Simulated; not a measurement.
**KNiF3: paramagnetic NMR shifts**

How far does Ni shift the 19F and 39K resonances of KNiF3 at 340 K?

Calculated with an electronic-structure code; DFT, r2SCAN, plane-wave PAW, default files (PAW set soft_2), collinear spin, scalar-relativistic.

### Step 1. Set-up

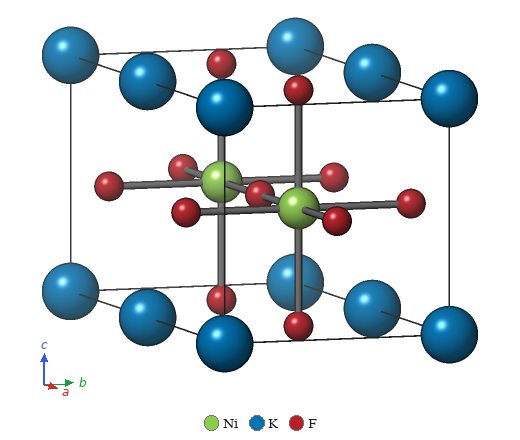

Start, viewed slightly off an axis; nickel green, potassium blue, fluorine red. Some periodic images of atoms are drawn too.

The cell is an entry of the Crystallography Open Database; it need not be the form that is stable at ambient conditions. The run's cell holds 10 atoms, a multiple of the primitive cell, so that one ion can be reversed against another. The atoms were relaxed beforehand at this level of theory at fixed cell, with all moments parallel.

### Step 2. The ferromagnetic state

The hyperfine field is read from the state with all Ni moments parallel, which stands for the saturated paramagnet.

The input, input.yaml:

```yaml
crystal:
  lattice:
    - [8.0, 0.0, 0.0]
    - [0.0, 4.0, 0.0]
    - [0.0, 0.0, 4.0]
  atoms:
    - { symbol: Ni, position: [0.25, 0.5, 0.5], spin: 2.0 }
    - { symbol: Ni, position: [0.75, 0.5, 0.5], spin: 2.0 }
    - { symbol: K, position: [0.0, 0.0, 0.0] }
    - { symbol: K, position: [0.5, 0.0, 0.0] }
    - { symbol: F, position: [0.25, 0.0, 0.5] }
    - { symbol: F, position: [0.75, 0.0, 0.5] }
    - { symbol: F, position: [0.0, 0.5, 0.5] }
    - { symbol: F, position: [0.5, 0.5, 0.5] }
    - { symbol: F, position: [0.25, 0.5, 0.0] }
    - { symbol: F, position: [0.75, 0.5, 0.0] }
magnetization:
  spin_polarized: true
kpoints:
  mp_grid: { grid: [3, 6, 6] }
scf:
  lower_state_search: "off"
  occupations: { method: fermi_dirac, width: 0.02 }
hamiltonian:
  xc: r2scan
output:
  efg:
    contact_densities: true
    quadrupole_moments_barn: { Ni: 0.162, K: 0.0603 }
  forces: false
  write_density: true
  write_potential: true
  elf: true
  volumetric_format: npy
```

Run with:

```sh
dft run input.yaml --threads 4 --pin off --max-ram 8192MiB --backend cpu --events-out ev --progress --plain --runs-dir out
```

Numbers of over 12 decimals in the logs are rounded to 6 here.

What it wrote:

```text
[a pick of lines, long numbers rounded; other set-up, energy and force rows are left out]
Functional definition: r2SCAN
Crystal: 10 atoms, lattice volume = 128.000 Å³
Basis set: ecut = 500 eV, 3269 PW (Γ), exchange–correlation on 240×120×120 points (64 copies of the dense FFT grid, shifted against one another)
Symmetry: 32 space group operations
Magnetic group: BNS 221.92 (UNI 1594), of the structure as read, at distance tolerance 5.0e-5 Å
k-points: 20 of 108
Functional: x = r2scan, c = r2scan; τ floored in thin density (d = 2e-4 eV/Å³)
SCF iter   1: F=-19490.444524 eV  HF=-19674.677539 eV  |F-HF|=1.84e2  |Δ(HF+E_count)|=         —  Δρ=3.24e-1 (↑1.38e-1 ↓3.24e-1)  dr2=1.95e2  dr2_τ=5.12e-1  dr2_m=1.44e1  M=0.299 μB ∫|m|=0.466 μB  β_m=0.30  ethr=3.10e-3  ⟨swp⟩=9.2  Hψ=10400  notcnv=0  defer=8
preconditioner: auto → Kerker (q_TF=auto, 2.601 Å⁻¹)  [metal: Δε(μ)=0.012 eV  Ē_g=15.955 eV  σ=0.020 eV  W_gap=0.15  n_scr=38 (ndim 8)  ℏωp=28.6 eV  f_vac=0.014  D(μ)=10.38/eV (n_scr^D=116)]
SCF iter   2: F=-19638.793789 eV  HF=-19640.455582 eV  |F-HF|=1.66e0  |Δ(HF+E_count)|=    3.42e1  Δρ=5.62e-2 (↑3.50e-2 ↓5.62e-2)  dr2=4.31e0  dr2_τ=3.80e-1  dr2_m=9.60e-1  M=3.452 μB ∫|m|=3.456 μB  β_m=1.20  ethr=3.10e-3  ⟨swp⟩=4.0  Hψ=6518  notcnv=0  defer=170
SCF iter   3: F=-19641.440717 eV  HF=-19640.137517 eV  |F-HF|=1.30e0  |Δ(HF+E_count)|=   3.18e-1  Δρ=3.74e-2 (↑3.40e-2 ↓3.74e-2)  dr2=2.48e0  dr2_τ=2.09e-2  dr2_m=5.60e-1  M=4.000 μB ∫|m|=4.073 μB  β_m=1.20  ethr=3.10e-3  ⟨swp⟩=2.6  Hψ=5190  notcnv=0  defer=203  κ⁻¹=1.0e0(r=1)
SCF iter   4: F=-19642.042413 eV  HF=-19641.220022 eV  |F-HF|=8.22e-1  |Δ(HF+E_count)|=    1.08e0  Δρ=2.16e-2 (↑2.15e-2 ↓2.16e-2)  dr2=1.61e0  dr2_τ=1.26e-2  dr2_m=2.03e-3  M=4.000 μB ∫|m|=4.089 μB  β_m=1.20  ethr=2.58e-3  ⟨swp⟩=2.2  Hψ=4891  notcnv=0  defer=221  κ⁻¹=1.6e-1(r=2)
SCF iter   5: F=-19642.689281 eV  HF=-19642.504370 eV  |F-HF|=1.85e-1  |Δ(HF+E_count)|=    1.28e0  Δρ=1.18e-2 (↑1.18e-2 ↓1.04e-2)  dr2=4.57e-1  dr2_τ=5.58e-3  dr2_m=4.84e-2  M=4.000 μB ∫|m|=4.094 μB  β_m=1.20  ethr=1.67e-3  ⟨swp⟩=3.1  Hψ=4917  notcnv=0  defer=220  κ⁻¹=3.3e-2(r=3)
SCF iter   6: F=-19642.827039 eV  HF=-19642.888262 eV  |F-HF|=6.12e-2  |Δ(HF+E_count)|=   3.84e-1  Δρ=6.69e-3 (↑6.07e-3 ↓6.69e-3)  dr2=1.86e-1  dr2_τ=1.97e-3  dr2_m=7.32e-4  M=4.000 μB ∫|m|=4.073 μB  β_m=1.20  ethr=4.76e-4  ⟨swp⟩=3.2  Hψ=4944  notcnv=0  defer=270  κ⁻¹=3.2e-3(r=4)
SCF iter   7: F=-19642.832408 eV  HF=-19642.893345 eV  |F-HF|=6.09e-2  |Δ(HF+E_count)|=   5.08e-3  Δρ=5.76e-3 (↑5.36e-3 ↓5.76e-3)  dr2=1.57e-1  dr2_τ=1.37e-3  dr2_m=1.45e-4  M=4.000 μB ∫|m|=4.072 μB  β_m=1.20  ethr=1.94e-4  ⟨swp⟩=1.5  Hψ=2676  notcnv=0  defer=271  κ⁻¹=5.4e-4(r=5)
SCF iter   8: F=-19642.861029 eV  HF=-19642.857771 eV  |F-HF|=3.26e-3  |Δ(HF+E_count)|=   3.56e-2  Δρ=3.09e-3 (↑2.57e-3 ↓3.09e-3)  dr2=2.42e-2  dr2_τ=2.99e-4  dr2_m=4.91e-4  M=4.000 μB ∫|m|=4.060 μB  β_m=1.20  ethr=1.63e-4  ⟨swp⟩=3.2  Hψ=4286  notcnv=0  defer=271  κ⁻¹=1.3e-4(r=6)
SCF iter   9: F=-19642.864800 eV  HF=-19642.857393 eV  |F-HF|=7.41e-3  |Δ(HF+E_count)|=   3.78e-4  Δρ=2.40e-3 (↑2.03e-3 ↓2.40e-3)  dr2=1.43e-2  dr2_τ=1.19e-4  dr2_m=7.92e-5  M=4.000 μB ∫|m|=4.063 μB  β_m=1.20  ethr=2.52e-5  ⟨swp⟩=2.3  Hψ=3127  notcnv=0  defer=280  κ⁻¹=1.2e-4(r=7)
SCF iter  10: F=-19642.868485 eV  HF=-19642.868332 eV  |F-HF|=1.53e-4  |Δ(HF+E_count)|=   1.09e-2  Δρ=1.00e-3 (↑1.00e-3 ↓9.11e-4)  dr2=3.03e-3  dr2_τ=3.82e-5  dr2_m=1.62e-5  M=4.000 μB ∫|m|=4.064 μB  β_m=1.20  ethr=1.49e-5  ⟨swp⟩=2.8  Hψ=4022  notcnv=0  defer=280  κ⁻¹=6.5e-5(r=8)
SCF iter  11: F=-19642.868926 eV  HF=-19642.869220 eV  |F-HF|=2.94e-4  |Δ(HF+E_count)|=   8.88e-4  Δρ=7.71e-4 (↑7.71e-4 ↓6.37e-4)  dr2=1.47e-3  dr2_τ=2.16e-5  dr2_m=1.59e-5  M=4.000 μB ∫|m|=4.064 μB  β_m=1.20  ethr=3.15e-6  ⟨swp⟩=2.3  Hψ=4046  notcnv=0  defer=280  κ⁻¹=1.8e-4(r=8)
SCF iter  12: F=-19642.869026 eV  HF=-19642.868436 eV  |F-HF|=5.90e-4  |Δ(HF+E_count)|=   7.83e-4  Δρ=3.32e-4 (↑2.84e-4 ↓3.32e-4)  dr2=1.64e-4  dr2_τ=3.99e-6  dr2_m=2.30e-6  M=4.000 μB ∫|m|=4.066 μB  β_m=1.20  ethr=1.53e-6  ⟨swp⟩=2.3  Hψ=4035  notcnv=0  defer=280  κ⁻¹=3.5e-5(r=8)
SCF iter  13: F=-19642.869061 eV  HF=-19642.868719 eV  |F-HF|=3.42e-4  |Δ(HF+E_count)|=   2.83e-4  Δρ=3.00e-4 (↑2.82e-4 ↓3.00e-4)  dr2=1.44e-4  dr2_τ=2.31e-6  dr2_m=1.05e-6  M=4.000 μB ∫|m|=4.066 μB  β_m=1.20  ethr=1.71e-7  ⟨swp⟩=2.0  Hψ=3480  notcnv=0  defer=280  κ⁻¹=3.2e-5(r=8)
SCF iter  14: F=-19642.869076 eV  HF=-19642.869078 eV  |F-HF|=2.28e-6  |Δ(HF+E_count)|=   3.59e-4  Δρ=1.31e-4 (↑1.12e-4 ↓1.31e-4)  dr2=4.40e-5  dr2_τ=3.65e-7  dr2_m=3.68e-7  M=4.000 μB ∫|m|=4.066 μB  β_m=1.20  ethr=1.50e-7  ⟨swp⟩=2.0  Hψ=4280  notcnv=0  defer=280  κ⁻¹=1.6e-5(r=8)
SCF iter  15: F=-19642.869083 eV  HF=-19642.869093 eV  |F-HF|=9.94e-6  |Δ(HF+E_count)|=   1.44e-5  Δρ=7.30e-5 (↑7.06e-5 ↓7.30e-5)  dr2=1.80e-5  dr2_τ=1.37e-7  dr2_m=7.15e-8  M=4.000 μB ∫|m|=4.066 μB  β_m=1.20  ethr=4.58e-8  ⟨swp⟩=1.0  Hψ=2120  notcnv=0  defer=280  κ⁻¹=5.3e-6(r=8)
SCF iter  16: F=-19642.869086 eV  HF=-19642.869086 eV  |F-HF|=6.21e-9  |Δ(HF+E_count)|=   6.45e-6  Δρ=2.65e-5 (↑2.15e-5 ↓2.65e-5)  dr2=1.99e-6  dr2_τ=3.78e-8  dr2_m=1.95e-8  M=4.000 μB ∫|m|=4.066 μB  β_m=1.20  ethr=1.88e-8  ⟨swp⟩=2.0  Hψ=3488  notcnv=0  defer=280  κ⁻¹=4.2e-5(r=8)
SCF iter  17: F=-19642.869087 eV  HF=-19642.869086 eV  |F-HF|=3.42e-7  |Δ(HF+E_count)|=   2.20e-7  Δρ=1.36e-5 (↑1.24e-5 ↓1.36e-5)  dr2=3.67e-7  dr2_τ=1.32e-8  dr2_m=1.91e-9  M=4.000 μB ∫|m|=4.066 μB  β_m=1.20  ethr=2.07e-9  ⟨swp⟩=2.0  Hψ=4000  notcnv=0  defer=280  κ⁻¹=1.4e-5(r=8)
SCF iter  18: F=-19642.869087 eV  HF=-19642.869087 eV  |F-HF|=1.48e-8  |Δ(HF+E_count)|=   3.45e-7  Δρ=7.80e-6 (↑7.80e-6 ↓7.72e-6)  dr2=1.72e-7  dr2_τ=4.76e-9  dr2_m=3.99e-10  M=4.000 μB ∫|m|=4.066 μB  β_m=1.20  ethr=3.82e-10  ⟨swp⟩=2.0  Hψ=2360  notcnv=0  defer=280  κ⁻¹=9.3e-6(r=8)
SCF iter  19: F=-19642.869087 eV  HF=-19642.869087 eV  |F-HF|=1.26e-8  |Δ(HF+E_count)|=   3.11e-8  Δρ=3.16e-6 (↑3.16e-6 ↓2.72e-6)  dr2=2.79e-8  dr2_τ=4.53e-10  dr2_m=5.15e-10  M=4.000 μB ∫|m|=4.066 μB  ethr=1.04e-10  ⟨swp⟩=11.9  Hψ=10076  notcnv=0
SCF 1 converged in 19 iterations: F = -19642.869087 eV  dr2 = 2.79e-8
SCF converged after 19 iterations
Magnetization: 4.0000 μB (50.0000 up, 46.0000 down)
Absolute magnetization: 4.0609 μB (∫|ρ↑−ρ↓|, with the PAW one-centre terms)
Per-site moments (μB) at R_I (Å): [(1.741602, 0.825000), (1.741602, 0.825000), (-0.000872071, 1.166726), (-0.000872071, 1.166726), (0.065354, 0.825000), (0.065354, 0.825000), (0.065354, 0.825000), (0.065354, 0.825000), (0.065354, 0.825000), (0.065354, 0.825000)]
Free energy (F): -19642.869087 eV
Fermi energy:    7.104947 eV
--- PAW observables at the nuclei: V_zz in 10²¹ V/m², potentials from the cell's mean, atoms counted from 1 ---
  atom   1  Ni V_zz =    -0.000001   η = 0.0000   by run symmetry: allowed   C_q = -0.0000 MHz
            electrostatic potential = -3564.627952 V   contact ρ = 130256.193349 e/Å³   contact ρ_s (e/Å³): all electrons -1.043885, valence +4.834990
  atom   2  Ni V_zz =    -0.000001   η = 0.0000   by run symmetry: allowed   C_q = -0.0000 MHz
            electrostatic potential = -3564.627952 V   contact ρ = 130256.193349 e/Å³   contact ρ_s (e/Å³): all electrons -1.043885, valence +4.834990
  atom   3  K  V_zz =    -0.000000   η = 0.0000   by run symmetry: allowed   C_q = -0.0000 MHz
            electrostatic potential = -2066.521666 V   contact ρ = 34722.717334 e/Å³   contact ρ_s (e/Å³): all electrons -0.020038, valence -0.019826
  atom   4  K  V_zz =    -0.000000   η = 0.0000   by run symmetry: allowed   C_q = -0.0000 MHz
            electrostatic potential = -2066.521666 V   contact ρ = 34722.717334 e/Å³   contact ρ_s (e/Å³): all electrons -0.020038, valence -0.019826
  atom   5  F  V_zz =   +10.839581   η = 0.0000   by run symmetry: allowed
            electrostatic potential = -738.170316 V   contact ρ = 3119.546899 e/Å³   contact ρ_s (e/Å³): all electrons +0.971846, valence +1.148414
  atom   6  F  V_zz =   +10.839581   η = 0.0000   by run symmetry: allowed
            electrostatic potential = -738.170316 V   contact ρ = 3119.546899 e/Å³   contact ρ_s (e/Å³): all electrons +0.971846, valence +1.148414
  atom   7  F  V_zz =   +10.839581   η = 0.0000   by run symmetry: allowed
            electrostatic potential = -738.170315 V   contact ρ = 3119.546899 e/Å³   contact ρ_s (e/Å³): all electrons +0.971845, valence +1.148412
  atom   8  F  V_zz =   +10.839581   η = 0.0000   by run symmetry: allowed
            electrostatic potential = -738.170315 V   contact ρ = 3119.546899 e/Å³   contact ρ_s (e/Å³): all electrons +0.971845, valence +1.148412
  atom   9  F  V_zz =   +10.839581   η = 0.0000   by run symmetry: allowed
            electrostatic potential = -738.170316 V   contact ρ = 3119.546899 e/Å³   contact ρ_s (e/Å³): all electrons +0.971846, valence +1.148414
  atom  10  F  V_zz =   +10.839581   η = 0.0000   by run symmetry: allowed
            electrostatic potential = -738.170316 V   contact ρ = 3119.546899 e/Å³   contact ρ_s (e/Å³): all electrons +0.971846, valence +1.148414
--- Band table (eV; the first three rows and the last of 40) ---
  k-point 0 ↑: bands = ["-102.1351", "-102.1351", "-61.0316", "-61.0313", "-61.0313", "-61.0313", "-61.0312", "-61.0312", "-23.1866", "-23.1576", "-18.2108", "-18.0712", "-17.7376", "-17.6236", "-17.6236", "-17.6164", "-5.9125", "-5.9125", "-5.9125", "-5.9039", "-5.8588", "-5.8588", "-0.6586", "0.5006", "0.5006", "0.5006", "0.6287", "0.6287", "1.7142", "1.7995", "1.7995", "2.2676", "2.4863", "2.4863", "2.4863", "2.5274", "2.5274", "2.7151", "2.7151", "2.7151", "3.0906", "3.0906", "3.0918", "3.9422", "3.9422", "3.9422", "3.9518", "4.5498", "4.6360", "4.6360", "10.5588", "13.5665", "14.1474", "14.1975", "14.1975", "15.1970", "16.4891", "16.7959", "16.7959", "16.7959"]
  k-point 1 ↑: bands = ["-102.1351", "-102.1351", "-61.0316", "-61.0314", "-61.0313", "-61.0312", "-61.0312", "-61.0312", "-23.1794", "-23.1527", "-18.1804", "-18.0298", "-17.7423", "-17.6477", "-17.6342", "-17.6218", "-5.9248", "-5.9105", "-5.8993", "-5.8993", "-5.8917", "-5.8468", "-0.6904", "0.1584", "0.2475", "0.5261", "0.5261", "0.6862", "1.1774", "1.7609", "2.0501", "2.2445", "2.2885", "2.3033", "2.3077", "2.3077", "2.4300", "2.5903", "2.6326", "2.6326", "3.0909", "3.4613", "3.7238", "3.9446", "4.1641", "4.1641", "4.1646", "4.6338", "4.6685", "4.8877", "11.0660", "13.7759", "14.4329", "14.4698", "14.4758", "15.4573", "16.6434", "16.7600", "16.8278", "16.8278"]
  k-point 2 ↑: bands = ["-102.1351", "-102.1351", "-61.0316", "-61.0315", "-61.0315", "-61.0312", "-61.0312", "-61.0312", "-23.1649", "-23.1428", "-18.1120", "-17.9266", "-17.7518", "-17.7033", "-17.6895", "-17.6183", "-5.9664", "-5.9557", "-5.9061", "-5.8724", "-5.8724", "-5.8225", "-0.8401", "-0.4122", "-0.2739", "0.5886", "0.5886", "0.7208", "0.8403", "1.6836", "1.8575", "1.8722", "1.9611", "1.9611", "2.1771", "2.2313", "2.3207", "2.5572", "2.5572", "2.9628", "3.0915", "3.6572", "3.9493", "4.3310", "4.4906", "4.4972", "4.4972", "4.6297", "4.7652", "5.5644", "12.3412", "14.2787", "14.7420", "14.9310", "15.2531", "16.1177", "16.5400", "16.8832", "16.8832", "16.9757"]
  k-point 19 ↓: bands = ["-98.7844", "-98.7844", "-57.8446", "-57.8446", "-57.8446", "-57.8446", "-57.8445", "-57.8442", "-23.1355", "-23.1292", "-17.6492", "-17.6062", "-17.5969", "-17.5969", "-17.5887", "-17.5887", "-6.0691", "-6.0691", "-6.0281", "-6.0138", "-6.0138", "-5.8854", "-0.8948", "-0.5652", "0.8196", "1.0299", "1.0594", "1.0634", "1.0943", "1.1862", "1.2383", "1.2383", "1.5367", "1.5367", "2.6534", "2.6534", "3.0400", "3.0400", "3.1728", "3.1820", "5.5585", "5.5585", "5.6894", "5.6894", "5.7425", "5.7556", "9.0133", "9.7698", "10.1437", "10.1439", "14.6254", "14.8188", "14.8476", "14.8476", "15.7245", "15.7245", "16.1883", "17.1864", "18.1434", "18.1434"]
```

Elapsed: 21 s, on 4 threads of Arm Neoverse V2, shared host; peak memory 0.93 GiB.

The cell holds 4.00 μB on 2 Ni, so S = 1.00. The contact field is B = (2μ₀/3) μB ρ_s, 7.769 T for 1 e/Å³, and A_iso = γB/(2πS) sums over all ions. The valence part leaves out the polarisation of the shells that the files keep in the core (H has none; for Li and Na most or all inner electrons count as valence):

```
site  atom  atoms in cell                     links to Ni  field (T)  valence part (T)  A_iso (MHz)
   F     5              6        bonded to 2 Ni at 2.00 Å       7.55              8.92          303
   K     3              2  8 Ni through links of 90° (24)     -0.156            -0.154       -0.310
```

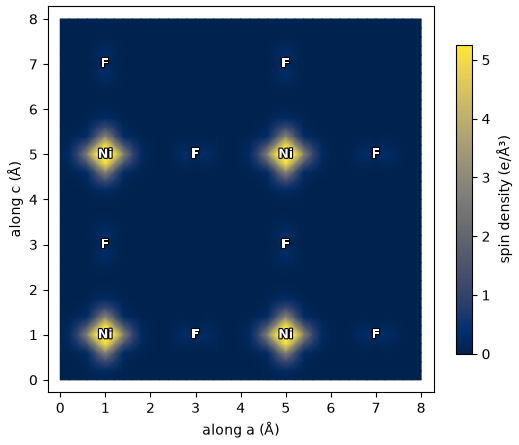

Spin density in the ac plane at fractional y = 0.500, with atoms of Ni and F within 0.2 Å of it. The map starts off the cell's origin, so that atoms lie inside it.

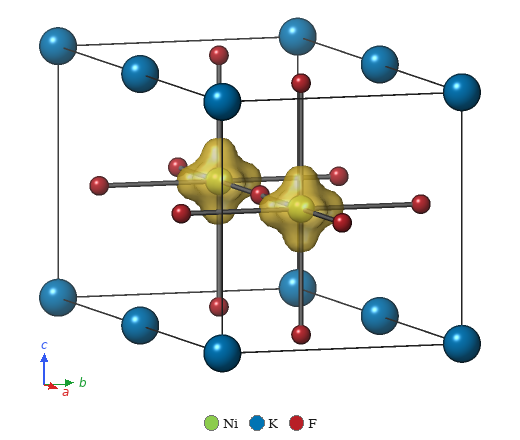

Surface of spin density = 0.65 e/Å³, which holds about 70 % of the integral of its size.

(Part 1 of 2 ends here.)

[Logs are printed without paths, hosts, clocks, repeated set-up lines and the standing remarks that a program may print on its own settings, such as how far it seeks lower states.]

[Hosts, paths, dates, database ids (printed as entryN), source tags and the programs' standing remarks are cut or masked in the printed files.]
